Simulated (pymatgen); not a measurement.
# Diffraction lines of LuNiC₂

LuNiC₂ is orthorhombic, space group Amm2 (No. 38). The neutron powder pattern was calculated from the crystal structure from 5° to 60° for neutrons of 1.225 Å (kinematic theory, the nuclei alone scatter, the atoms at rest). Lines under 0.5 % of the strongest are left out.

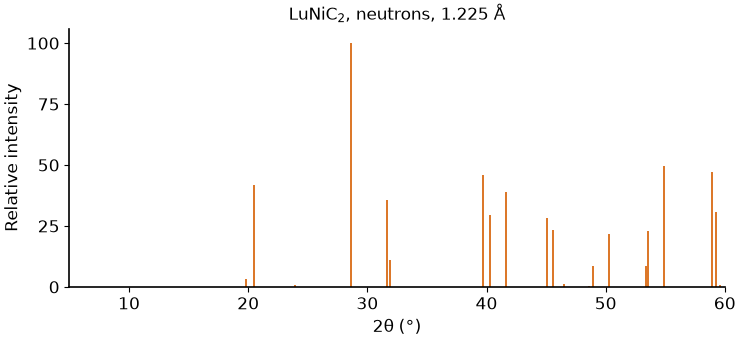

## Read from the plot

1. What d belongs to the highest line, at 2θ = 28.64°?
2. Where would the line at 45.09° stand with neutrons of 2.4 Å?

## Answers

1. d = λ / (2 sin θ) = 1.2250 / (2 × sin 14.320°) = 2.476 Å; the planes are (111).
2. The spacing stays at 1.598 Å, so sin θ = 2.4 / (2 × 1.598) = 0.7509 and 2θ = 97.4°.

Cost of the run (pymatgen, neutron powder pattern, LuNiC2): 1.2 s of wall time on 1 thread of Arm Neoverse V2, shared host.
